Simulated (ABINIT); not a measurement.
## Beyond one shot: Mg2Si (Fm-3m)

Aim: iterate the self-energy on Mg2Si (Fm-3m) and follow the gap from cycle to cycle.

Method: PBE and many-body steps on it, plane waves, in ABINIT 10.8.3.

**1. Starting point**

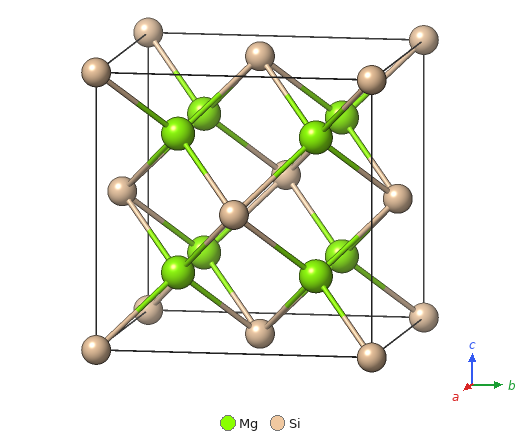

Start, viewed slightly off an axis; magnesium green, silicon light orange. This picture shows the conventional cell, with its axes. Some periodic images of atoms are drawn too.

The cell and positions come from the Crystallography Open Database and are kept as given unless a step says otherwise.

**2. Empty states on the mesh, 4×4×4 mesh, 165 bands**

This step: ABINIT 10.8.3; DFT, PBE, plane waves, norm-conserving pseudopotentials.

The sums over transitions need many empty states on a uniform mesh; this step solves for them.

run.abi reads:

```
acell 3*1.0 Angstrom
rprim 
  -0.000000000000 3.175000000000 3.175000000000
  3.175000000000 -0.000000000000 3.175000000000
  3.175000000000 3.175000000000 -0.000000000000
ntypat 2
znucl 12 14
natom 3
typat 1 1 2
xred 
  0.250000000000 0.250000000000 0.250000000000
  0.750000000000 0.750000000000 0.750000000000
  0.000000000000 0.000000000000 0.000000000000
pp_dirpath "pseudos"
pseudos "Mg.upf, Si.upf"
ecut 38
ngkpt 4 4 4
nshiftk 1
shiftk 0 0 0
kptopt 1
chksymbreak 0
irdden 1
istwfk *1
nband 165
prtvol 0
optdriver 6
gwr_task "HDIAGO"
paral_kgb 0
occopt 1
indata_prefix "in"
outdata_prefix "out"
tmpdata_prefix "tmp"
```

The run is started by

```
$ OMP_NUM_THREADS=1 mpirun -n 4 abinit run.abi > log
```

The program printed:

```text
.Version 10.8.3 of ABINIT. v10.8.2 released Aug 2026.

 Symmetries : space group Fm -3 m (#225); Bravais cF (face-center cubic)
[... echo of the input left out ...]
== DATASET  1 ==================================================================
-   mpi_nproc: 4, omp_nthreads: 1 (-1 if OMP is not activated)

--- !DatasetInfo
iteration_state: {dtset: 1, }
dimensions: {natom: 3, nkpt: 8, mband: 165, nsppol: 1, nspinor: 1, nspden: 1, mpw: 4909, }
cutoff_energies: {ecut:  38.0, pawecutdg:  -1.0, }
[...]
Indirect band gap semiconductor
 Fundamental gap:     0.203 (eV)
   VBM:     4.112 (eV) at k: [ 0.0000E+00,  0.0000E+00,  0.0000E+00]
   CBM:     4.315 (eV) at k: [ 5.0000E-01,  5.0000E-01,  0.0000E+00]
 Direct gap:         1.861 (eV) at k: [ 0.0000E+00,  0.0000E+00,  0.0000E+00]

== END DATASET(S) ==============================================================
================================================================================

 -outvars: echo values of variables after computation  --------
           etotal      0.0000000000E+00
            nband         165
             nkpt           8
          spgroup         225
 [... the other variables as echoed above ...]

 Calculation completed.
```

Wall time 2.5 min (4 MPI ranks of Intel Xeon 6975P-C (Granite Rapids), shared host); peak memory 5.3 GiB.

Numbers from this step:

* gap: 0.2028 eV
* k of the valence top: 0, 0, 0
* k of the conduction bottom: 0.5, 0.5, 0
* least direct gap: 1.861 eV
* k points computed: 8
* lowest point of the top converged band, above the valence top: 89.2123 eV

On this mesh the gap is 0.203 eV.

The density comes from a self-consistent run that is not shown.

**3. Screening, 4×4×4 mesh, 157 bands, screening to 163.3 eV**

The RPA dielectric matrix is built and inverted for each q.

This step: RPA screening on PBE, plane waves, norm-conserving pseudopotentials.

run.abi, as its differences from that of step 2:

```diff
@@ -21,10 +21,11 @@
 chksymbreak 0
-irdden 1
 istwfk *1
-nband 165
-prtvol 0
-optdriver 6
-gwr_task "HDIAGO"
-paral_kgb 0
 occopt 1
+irdwfk 1
+optdriver 3
+nband 157
+ecuteps 6
+inclvkb 2
+awtr 1
+symchi 1
 indata_prefix "in"
```

The program printed:

```text
.Version 10.8.3 of ABINIT. v10.8.2 released Aug 2026.

 Symmetries : space group Fm -3 m (#225); Bravais cF (face-center cubic)
[... echo of the input left out ...]
== DATASET  1 ==================================================================
-   mpi_nproc: 4, omp_nthreads: 1 (-1 if OMP is not activated)

--- !DatasetInfo
iteration_state: {dtset: 1, }
dimensions: {natom: 3, nkpt: 8, mband: 157, nsppol: 1, nspinor: 1, nspden: 1, mpw: 4909, }
cutoff_energies: {ecut:  38.0, pawecutdg:  -1.0, }
electrons: {nelect:   2.40000000E+01, charge:   0.00000000E+00, occopt:   1.00000000E+00, tsmear:   1.00000000E-02, }

 SCREENING: Calculation of the susceptibility and dielectric matrices

 Based on a program developped by R.W. Godby, V. Olevano, G. Onida, and L. Reining.
 Incorporated in ABINIT by V. Olevano, G.-M. Rignanese, and M. Torrent.
.Using double precision arithmetic ; gwpc =  8

[... cell and pseudopotentials left out ...]
--------------------------------------------------------------------------------

 ==== K-mesh for the wavefunctions ====
 Number of points in the irreducible wedge :     8
[... list of points left out ...]
 Together with 48 symmetry operations and time-reversal symmetry
 yields    64 points in the full Brillouin Zone.

 ==== Q-mesh for the screening function ====
 Number of points in the irreducible wedge :     8
[... list of points left out ...]
 Together with 48 symmetry operations and time-reversal symmetry
 yields    64 points in the full Brillouin Zone.

 setmesh: FFT mesh size selected  =    36x   36x   36
          total number of points  =        46656

 vcoul_init : cutoff-mode = AUXILIARY_FUNCTION
 q-points for optical limit:   1
     1)      0.000010    0.000020    0.000030

- screening: taking advantage of time-reversal symmetry
- Maximum band index for partially occupied states nbvw = 12
- Remaining bands to be divided among processors   nbcw = 145
- Number of bands treated by each node ~36

 Number of electrons calculated from density =   24.0000; Expected =   24.0000
 average of density, n =  0.055559
 r_s =    1.6257
 omega_plasma =   22.7370 [eV]

 calculating chi0 at frequencies [eV] :
  1    0.000000E+00    0.000000E+00
  2    0.000000E+00    2.273696E+01

--------------------------------------------------------------------------------
  q-point number  1        q = ( 0.000000, 0.000000, 0.000000) [r.l.u.]
--------------------------------------------------------------------------------
[... chi0 elements left out ...]
 For q-point:  0.000010 0.000020 0.000030
  dielectric constant =  27.7146
  dielectric constant without local fields =  31.6002

  Average fulfillment of the sum rule on Im[epsilon] for q-point    1 :     62.09  [%]
[... wings left out ...]
  q-point number  2        q = ( 0.250000, 0.000000, 0.000000) [r.l.u.]
--------------------------------------------------------------------------------
[... chi0 elements left out ...]
  Average fulfillment of the sum rule on Im[epsilon] for q-point    2 :     67.95  [%]

 [... 6 further q-points ...]
```

The job ended after 86 s (4 MPI ranks; peak memory 1.7 GiB; 5.7 min of CPU time).

This step gave:

* ε∞ with local fields, on this mesh, along the program's q direction: 27.71
* the same without local fields: 31.60
* plasma frequency: 22.74 eV
* plane waves in the screening matrix: 307

Local fields lower ε∞ by 12 %.

**4. G0W0**

The self-energy is evaluated for the states that the input lists, and the levels follow from it, in one-shot runs by the linearised quasiparticle equation.

This step: G0W0 on PBE, plane waves, norm-conserving pseudopotentials.

run.abi, as its differences from that of step 3:

```diff
@@ -24,8 +24,17 @@
 irdwfk 1
-optdriver 3
+optdriver 4
 nband 157
+gwcalctyp 0
+ecutsigx 38
+symsigma 1
+nkptgw 2
+kptgw 
+  0.0000000000 0.0000000000 0.0000000000
+  0.5000000000 0.5000000000 0.0000000000
+bdgw 
+  10 16
+  11 14
 ecuteps 6
-inclvkb 2
-awtr 1
-symchi 1
+irdscr 1
+ppmodel 1
 indata_prefix "in"
```

The program printed:

```text
.Version 10.8.3 of ABINIT. v10.8.2 released Aug 2026.

 Symmetries : space group Fm -3 m (#225); Bravais cF (face-center cubic)
[... echo of the input left out ...]
== DATASET  1 ==================================================================
-   mpi_nproc: 4, omp_nthreads: 1 (-1 if OMP is not activated)

--- !DatasetInfo
iteration_state: {dtset: 1, }
dimensions: {natom: 3, nkpt: 8, mband: 157, nsppol: 1, nspinor: 1, nspden: 1, mpw: 4909, }
cutoff_energies: {ecut:  38.0, pawecutdg:  -1.0, }
electrons: {nelect:   2.40000000E+01, charge:   0.00000000E+00, occopt:   1.00000000E+00, tsmear:   1.00000000E-02, }

 SIGMA: Calculation of the GW corrections

 Based on a program developped by R.W. Godby, V. Olevano, G. Onida, and L. Reining.
 Incorporated in ABINIT by V. Olevano, G.-M. Rignanese, and M. Torrent.
.Using double precision arithmetic ; gwpc =  8

[... cell and pseudopotentials left out ...]
--------------------------------------------------------------------------------

 ==== K-mesh for the wavefunctions ====
 Number of points in the irreducible wedge :     8
[... list of points left out ...]
 Together with 48 symmetry operations and time-reversal symmetry
 yields    64 points in the full Brillouin Zone.

 ==== Q-mesh for screening function ====
 Number of points in the irreducible wedge :     8
[... list of points left out ...]
 Together with 48 symmetry operations and time-reversal symmetry
 yields    64 points in the full Brillouin Zone.

 vcoul_init : cutoff-mode = AUXILIARY_FUNCTION
 q-points for optical limit:   1
     1)      0.000010    0.000020    0.000030
 setmesh: FFT mesh size selected  =    48x   48x   48
          total number of points  =       110592

 Number of electrons calculated from density =   24.0000; Expected =   24.0000
 average of density, n =  0.055559
 r_s =    1.6257
 omega_plasma =   22.7370 [eV]

 === KS Band Gaps ===
  >>>> For spin  1
   Minimum direct gap =   1.8612 [eV], located at k-point      :   0.0000  0.0000  0.0000
   Fundamental gap    =   0.2028 [eV], Top of valence bands at :   0.0000  0.0000  0.0000
                                       Bottom of conduction at :   0.5000  0.5000  0.0000
 SIGMA fundamental parameters:
 PLASMON POLE MODEL  1
 number of plane-waves for SigmaX                 4909
 number of plane-waves for SigmaC and W            307
 number of plane-waves for wavefunctions          4909
 number of bands                                   157
 number of independent spin polarizations            1
 number of spinorial components                      1
 number of k-points in IBZ                           8
 number of q-points in IBZ                           8
 number of symmetry operations                      48
 number of k-points in BZ                           64
 number of q-points in BZ                           64
 number of frequencies for dSigma/dE                 9
 frequency step for dSigma/dE [eV]                0.25
 number of omega for Sigma on real axis              0
 max omega for Sigma on real axis  [eV]           0.00
 zcut for avoiding poles [eV]                     0.10

 EPSILON^-1 parameters (SCR file):
 dimension of the eps^-1 matrix on file            307
 dimension of the eps^-1 matrix used               307
 number of plane-waves for wavefunctions          4909
 number of bands                                   157
 number of q-points in IBZ                           8
 number of frequencies                               2
 number of real frequencies                          1
 number of imag frequencies                          1

 matrix elements of self-energy operator (all in [eV])

 Perturbative Calculation

--- !SelfEnergy_ee
iteration_state: {dtset: 1, }
kpoint     : [   0.000,    0.000,    0.000, ]
spin       : 1
KS_gap     :    1.861
QP_gap     :    2.341
Delta_QP_KS:    0.480
data: !SigmaeeData |
     Band     E0 <VxcDFT>   SigX SigC(E0)      Z dSigC/dE  Sig(E)    E-E0       E
       10   4.112 -10.076 -11.371   0.554   0.754  -0.327 -10.635  -0.559   3.554
       11   4.112 -10.076 -11.371   0.554   0.754  -0.327 -10.635  -0.559   3.554
       12   4.112 -10.076 -11.371   0.554   0.754  -0.327 -10.635  -0.559   3.554
       13   5.974  -9.239  -5.128  -4.213   0.763  -0.310  -9.317  -0.078   5.895
       14   6.676  -9.526  -5.406  -3.952   0.764  -0.309  -9.398   0.127   6.804
       15   6.676  -9.526  -5.406  -3.952   0.764  -0.309  -9.398   0.127   6.804
       16   6.676  -9.526  -5.406  -3.952   0.764  -0.309  -9.398   0.127   6.804

--- !SelfEnergy_ee
iteration_state: {dtset: 1, }
kpoint     : [   0.500,    0.500,    0.000, ]
spin       : 1
KS_gap     :    2.150
QP_gap     :    2.569
Delta_QP_KS:    0.419
data: !SigmaeeData |
     Band     E0 <VxcDFT>   SigX SigC(E0)      Z dSigC/dE  Sig(E)    E-E0       E
       11   2.165  -9.784 -11.911   1.380   0.743  -0.347 -10.339  -0.555   1.610
       12   2.165  -9.784 -11.911   1.380   0.743  -0.347 -10.339  -0.555   1.610
       13   4.315  -7.735  -4.391  -3.520   0.777  -0.287  -7.871  -0.136   4.179
       14   4.520  -9.451  -5.929  -3.480   0.770  -0.299  -9.419   0.033   4.552

== END DATASET(S) ==============================================================
================================================================================

 -outvars: echo values of variables after computation  --------
           etotal      0.0000000000E+00
            nband         157
             nkpt           8
          spgroup         225
 [... the other variables as echoed above ...]

 Calculation completed.
```

Wall time 27 s (4 MPI ranks); peak memory 1.7 GiB.

This step gave:

* G0W0 gap on the points computed: 0.6250 eV
* starting gap on the mesh: 0.2028 eV
* k of the valence top: 0, 0, 0
* k of the conduction bottom: 0.5, 0.5, 0
* Z at the valence top: 0.754
* Z at the conduction bottom: 0.777
* least direct G0W0 gap on the computed points: 2.341 eV

The gap on the mesh goes from 0.20 eV to 0.63 eV, a correction of +0.42 eV.

**5. QSGW, cycle 1**

This step: QSGW on PBE, plane waves, norm-conserving pseudopotentials.

run.abi, as its differences from that of step 4:

```diff
@@ -26,12 +26,24 @@
 nband 157
-gwcalctyp 0
+gwcalctyp 28
 ecutsigx 38
-symsigma 1
-nkptgw 2
+symsigma 0
+nkptgw 8
 kptgw 
   0.0000000000 0.0000000000 0.0000000000
+  0.2500000000 0.0000000000 0.0000000000
+  0.5000000000 0.0000000000 0.0000000000
+  0.2500000000 0.2500000000 0.0000000000
+  0.5000000000 0.2500000000 0.0000000000
+  -0.2500000000 0.2500000000 0.0000000000
   0.5000000000 0.5000000000 0.0000000000
+  -0.2500000000 0.5000000000 0.2500000000
 bdgw 
-  10 16
-  11 14
+  9 18
+  9 18
+  9 18
+  9 18
+  9 18
+  9 18
+  9 18
+  9 18
 ecuteps 6
@@ -39,2 +51,3 @@
 ppmodel 1
+rhoqpmix 0.3
 indata_prefix "in"
```

The program printed:

```text
.Version 10.8.3 of ABINIT. v10.8.2 released Aug 2026.

 Symmetries : space group Fm -3 m (#225); Bravais cF (face-center cubic)
[... echo of the input left out ...]
== DATASET  1 ==================================================================
-   mpi_nproc: 4, omp_nthreads: 1 (-1 if OMP is not activated)

--- !DatasetInfo
iteration_state: {dtset: 1, }
dimensions: {natom: 3, nkpt: 8, mband: 157, nsppol: 1, nspinor: 1, nspden: 1, mpw: 4909, }
cutoff_energies: {ecut:  38.0, pawecutdg:  -1.0, }
electrons: {nelect:   2.40000000E+01, charge:   0.00000000E+00, occopt:   1.00000000E+00, tsmear:   1.00000000E-02, }

 SIGMA: Calculation of the GW corrections

 Based on a program developped by R.W. Godby, V. Olevano, G. Onida, and L. Reining.
 Incorporated in ABINIT by V. Olevano, G.-M. Rignanese, and M. Torrent.
.Using double precision arithmetic ; gwpc =  8

[... cell and pseudopotentials left out ...]
--------------------------------------------------------------------------------

 ==== K-mesh for the wavefunctions ====
 Number of points in the irreducible wedge :     8
[... list of points left out ...]
 Together with 48 symmetry operations and time-reversal symmetry
 yields    64 points in the full Brillouin Zone.

 ==== Q-mesh for screening function ====
 Number of points in the irreducible wedge :     8
[... list of points left out ...]
 Together with 48 symmetry operations and time-reversal symmetry
 yields    64 points in the full Brillouin Zone.

 vcoul_init : cutoff-mode = AUXILIARY_FUNCTION
 q-points for optical limit:   1
     1)      0.000010    0.000020    0.000030
 setmesh: FFT mesh size selected  =    48x   48x   48
          total number of points  =       110592

 Number of electrons calculated from density =   24.0000; Expected =   24.0000
[...]
spin       : 1
KS_gap     :    2.150
QP_gap     :    2.723
Delta_QP_KS:    0.572
data: !SigmaeeData |
     Band     E_DFT   <VxcDFT>   E(N-1)  <Hhartree>   SigX  SigC[E(N-1)]    Z     dSigC/dE  Sig[E(N)]  DeltaE  E(N)_pert E(N)_diago
[...]
--- !SelfEnergy_ee
iteration_state: {dtset: 1, }
kpoint     : [  -0.250,    0.500,    0.250, ]
spin       : 1
KS_gap     :    5.333
QP_gap     :    5.809
Delta_QP_KS:    0.476
data: !SigmaeeData |
     Band     E_DFT   <VxcDFT>   E(N-1)  <Hhartree>   SigX  SigC[E(N-1)]    Z     dSigC/dE  Sig[E(N)]  DeltaE  E(N)_pert E(N)_diago
[...]
17    12.573    -9.196    12.573    21.769    -3.401    -6.099     1.000     0.000    -9.500    -0.304    12.269    12.269
       18    12.573    -9.196    12.573    21.769    -3.401    -6.099     1.000     0.000    -9.501    -0.305    12.269    12.269

 New Fermi energy :        1.380264E-01 Ha ,    3.755891E+00 eV

 === QP Band Gaps ===
  >>>> For spin  1
   Minimum direct gap =   2.4998 [eV], located at k-point      :   0.0000  0.0000  0.0000
   Fundamental gap    =   0.7690 [eV], Top of valence bands at :   0.0000  0.0000  0.0000
                                       Bottom of conduction at :   0.5000  0.5000  0.0000

 writing QP data on file : out_QPS

 Convergence of QP corrections
 >>>>> For spin  1 <<<<<
.  kptgw no:  1; Maximum DeltaE = (   0.000   0.000) for band index:  2
.  kptgw no:  2; Maximum DeltaE = (  -0.741   0.000) for band index:  2
.  kptgw no:  3; Maximum DeltaE = (  -0.712  -0.000) for band index:  2
[...]
.  kptgw no:  7; Maximum DeltaE = (  -0.706  -0.000) for band index:  2
.  kptgw no:  8; Maximum DeltaE = (  -0.747  -0.001) for band index:  2

== END DATASET(S) ==============================================================
================================================================================

 -outvars: echo values of variables after computation  --------
           etotal      0.0000000000E+00
            nband         157
             nkpt           8
          spgroup         225
 [... the other variables as echoed above ...]

 Calculation completed.
```

Run time: 8.1 min. Hardware: 4 MPI ranks; peak memory 1.9 GiB.

Numbers from this step:

| Property | Result |
| --- | --- |
| quasiparticle gap on the mesh | 0.7690 eV |
| gap of the density functional on the mesh | 0.2028 eV |
| k of the valence top | 0, 0, 0 |
| k of the conduction bottom | 0.5, 0.5, 0 |
| Z at the valence top | 1 |
| Z at the conduction bottom | 1 |
| least direct quasiparticle gap on the computed points | 2.500 eV |

Against G0W0 in ABINIT (4×4×4 mesh, 157 bands, screening to 163.3 eV, Godby-Needs plasmon pole), the gap moves by +0.144 eV.

(Part 1 of 3 ends here.)

[Paths, hosts, dates, memory and timing lines, banners, echoed tables and standing remarks are left out of the program output.]

[Logs are printed without paths, hosts, clocks, repeated set-up lines and the standing remarks that a program may print on its own settings, such as how far it seeks lower states.]

[Runs of the session that timed out or met a known fault of the program may be left out.]

[Hosts, paths, dates, database ids (printed as entryN), source tags and the programs' standing remarks are cut or masked in the printed files.]

[G0W0 gaps are taken among the corrected bands and points alone; a level outside them can change the order at an edge.]

[Where the unnamed code stands beside ABINIT at settings called matched, ABINIT's density can come from a denser mesh and the files from another edition; pairs whose starting gaps differed by over 0.03 eV were left out, so agreement reads better than it is.]
